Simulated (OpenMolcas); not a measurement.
# Rh³⁺ among point charges: CASSCF and CASPT2 levels and susceptibility

How does a field of 5 point charges split the states of Rh³⁺, and what χT follows?

Method: state-averaged CASSCF and CASPT2, spin-orbit coupling by RASSI with atomic mean-field integrals. Code: OpenMolcas 26.06.

## Step 1: The system

* Species: Rh³⁺ (rhodium, Z = 45, 42 electrons)
* Basis: ANO-RCC-VDZP [6s5p3d1f], 43 functions
* Scalar Hamiltonian: DKH2, point nucleus
* Inactive shells: 1s 2s 2p 3s 3p 3d 4s 4p
* Active space: 6 electrons in 5 orbitals (4d)
* Some configurations of this space: 4d⁶
* Orbitals: optimised for each spin and parity, averaged over all roots

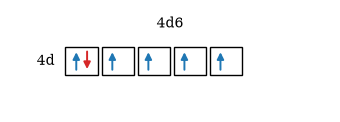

Occupation of the outer shells (arrows by Hund's rule).

The ion sits among 5 point charges of -2 e arranged as a square pyramid (C4v), 1.97 Å from the ion, with the axial distance 1.911 Å.

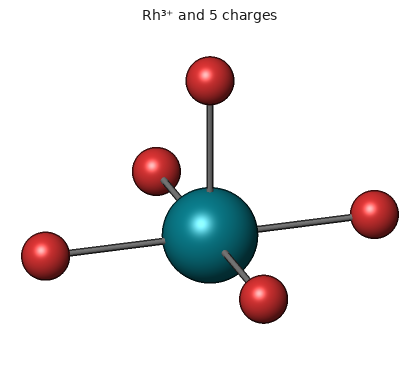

The ion and the point charges (red).

Each step is its own input file, run in one work folder so that later steps find the files of earlier ones. Labels, J, g values, rates, χT and fits are worked out afterwards by a script from the matrices that RASSI stores.

## Step 2: Basis and integrals

Input file a.inp:

```
&GATEWAY
Coord
1

Rh 0.0 0.0 0.0
Basis=ANO-RCC-VDZP
Group=NoSym
NoMove
AngMom=0.0 0.0 0.0
AMFI
XField
5 Angstrom 0
1.970000 0.000000 0.000000 -2.000000
0.000000 1.970000 0.000000 -2.000000
-1.970000 0.000000 0.000000 -2.000000
0.000000 -1.970000 0.000000 -2.000000
0.000000 0.000000 1.910900 -2.000000
&SEWARD
```

Run with:

```bash
$ OMP_NUM_THREADS=1 MOLCAS_MEM=1689 MOLCAS_PROJECT=a pymolcas a.inp > a.log
```

The program printed:

```text
Basis set label: RH.ANO-RCC...6S5P3D1F.

      Electronic valence basis set:
      ------------------
      Associated Effective Charge  45.000000 au
      Associated Actual Charge     45.000000 au
      Nuclear Model: Point charge

      Shell  nPrim  nBasis  Cartesian Spherical Contaminant
         s      21       6        X
         p      18       5        X
         d      13       3                 X
         f       6       1                 X
                  Relativistic Douglas-Kroll-Hess integrals:
                    - DKH order of Hamiltonian: 2
                    - DKH order of Properties : 0
                  Atomic mean-field integrals
```

## Step 3: Reference wave functions, quintets, 5 roots

Input file a.inp:

```
&RASSCF
FileOrb=start.orb
Symmetry=1
Spin=5
nActEl=6 0 0
Inactive=18
Ras2=5
CIRoot=5 5 1
SDav=5
CIMx=300
Iter=120 100
PrWF=0.3
OrbListing=Nothing
MaxOrb=0
>>> COPY $Project.JobIph JOB001
```

start.orb holds the contracted functions of the basis, ordered by shell, or the orbitals of the step before.

The program printed, cut to the lines that bear on the results:

```text
[...]
      Number of active orbitals                  5
[...]
      Spin quantum number                      2.0
[...]
      Active orbitals                            5
[...]
      Number of CSFs                             5
      Number of root(s) required                 5
[...]
      Convergence after 11 iterations
[...]
      Natural orbitals and occupation numbers for root  1
      sym 1:   1.000000   1.000000   2.000000   1.000000   1.000000
      Natural orbitals and occupation numbers for root  2
      sym 1:   2.000000   1.000000   1.000000   1.000000   1.000000
      Natural orbitals and occupation numbers for root  3
      sym 1:   1.000000   2.000000   1.000000   1.000000   1.000000
::    RASSCF root number  1 Total energy:  -4786.75544859
::    RASSCF root number  2 Total energy:  -4786.74299675
::    RASSCF root number  3 Total energy:  -4786.74299675
::    RASSCF root number  4 Total energy:  -4786.71089056
::    RASSCF root number  5 Total energy:  -4786.66690464
```

## Step 4: Reference wave functions, triplets, 45 roots

Input file a.inp:

```
&RASSCF
FileOrb=start.orb
Symmetry=1
Spin=3
nActEl=6 0 0
Inactive=18
Ras2=5
CIRoot=45 45 1
SDav=45
CIMx=300
Iter=120 100
PrWF=0.3
OrbListing=Nothing
MaxOrb=0
>>> COPY $Project.JobIph JOB002
```

Run with:

```bash
$ OMP_NUM_THREADS=1 MOLCAS_MEM=1689 MOLCAS_PROJECT=a pymolcas a.inp > a.log
```

The program printed, cut to the lines that bear on the results:

```text
[...]
      Number of active orbitals                  5
[...]
      Spin quantum number                      1.0
[...]
      Active orbitals                            5
[...]
      Number of CSFs                            45
      Number of root(s) required                45
[...]
      Convergence after  8 iterations
[...]
      Natural orbitals and occupation numbers for root  1
      sym 1:   1.897927   1.897927   1.003776   1.069072   0.131298
      Natural orbitals and occupation numbers for root  2
      sym 1:   1.011202   1.944975   1.964516   0.995068   0.084240
      Natural orbitals and occupation numbers for root  3
      sym 1:   1.944975   1.011202   0.995068   1.964516   0.084240
::    RASSCF root number  1 Total energy:  -4786.69180571
::    RASSCF root number  2 Total energy:  -4786.69013295
::    RASSCF root number  3 Total energy:  -4786.69013295
[...]
::    RASSCF root number 27 Total energy:  -4786.59087185
::    RASSCF root number 28 Total energy:  -4786.58839723
::    RASSCF root number 29 Total energy:  -4786.58839723
::    RASSCF root number 30 Total energy:  -4786.58603697
```

## Step 5: Reference wave functions, singlets, 50 roots

Input file a.inp:

```
&RASSCF
FileOrb=start.orb
Symmetry=1
Spin=1
nActEl=6 0 0
Inactive=18
Ras2=5
CIRoot=50 50 1
SDav=50
CIMx=300
Iter=120 100
PrWF=0.3
OrbListing=Nothing
MaxOrb=0
>>> COPY $Project.JobIph JOB003
```

The program printed, cut to the lines that bear on the results:

```text
[...]
      Number of active orbitals                  5
[...]
      Spin quantum number                      0.0
[...]
      Active orbitals                            5
[...]
      Number of CSFs                            50
      Number of root(s) required                50
[...]
      Convergence after  8 iterations
[...]
      Natural orbitals and occupation numbers for root  1
      sym 1:   1.894101   1.079862   0.983411   1.903730   0.138895
      Natural orbitals and occupation numbers for root  2
      sym 1:   1.079862   1.894101   1.903730   0.983411   0.138895
      Natural orbitals and occupation numbers for root  3
      sym 1:   1.483846   1.483846   1.477974   1.404068   0.150267
::    RASSCF root number  1 Total energy:  -4786.64433605
::    RASSCF root number  2 Total energy:  -4786.64433605
::    RASSCF root number  3 Total energy:  -4786.64384633
[...]
::    RASSCF root number 27 Total energy:  -4786.55830239
::    RASSCF root number 28 Total energy:  -4786.55542150
::    RASSCF root number 29 Total energy:  -4786.55542150
::    RASSCF root number 30 Total energy:  -4786.53494312
```

(Continued in part 2 of 2.)

Run times: of two timed runs behind this, the shorter took 8.7 s of wall time and the longer 27 s, on one thread of Intel Xeon Platinum 8488C (Sapphire Rapids). The hosts were shared, so the times are rough.
